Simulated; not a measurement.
# Zone-centre vibrations of SrAlGeH

SrAlGeH, trigonal, space group P3m1 (No. 156), a = 4.190 Å and c = 4.757 Å. The modes were computed with LDA by density-functional perturbation theory on 2 × 2 × 2 wavevectors (a plane-wave cutoff of 420 eV and 10 × 10 × 8 k-points), at the computed lattice constants. Each line is drawn with a width of 12 cm⁻¹, chosen for the plot; the lines are those of transverse modes, and the longitudinal ones of polar modes lie higher.

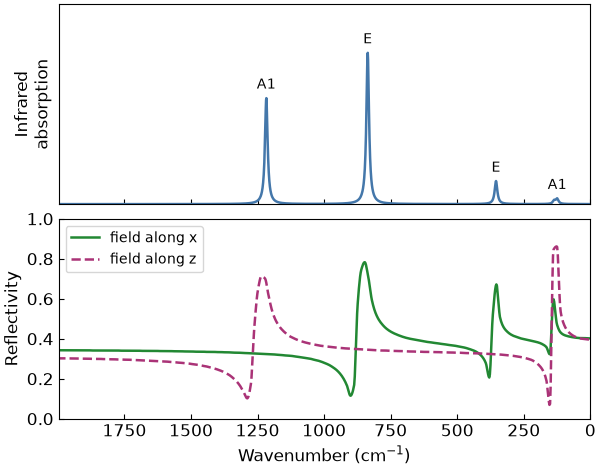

The primitive cell has four atoms, so there are 9 optical modes at the zone centre; they fall on six frequencies. In the infrared spectrum the E mode at 836.3 cm⁻¹ is the strongest. The reflectivity treats each mode as an oscillator whose damping is assumed to be 2 % of its frequency.

| frequency (cm⁻¹) | modes | symmetry | infrared (strongest = 100) |
| --- | --- | --- | --- |
| 124.4 | 1 | A1 | 3.3 |
| 135.5 | 2 | E | 2.2 |
| 221.5 | 1 | A1 | 0 |
| 354.3 | 2 | E | 15 |
| 836.3 | 2 | E | 100 |
| 1217.2 | 1 | A1 | 70 |

The structure is taken as given: this run doesn't tell whether it is the form that the compound takes at room conditions.

The run (DFPT phonons, LDA, SrAlGeH, 4 atoms, k-mesh 10×10×8, cutoff 420 eV, q-mesh 2×2×2) took 4.7 min on 4 threads of Arm Neoverse V2, shared host.
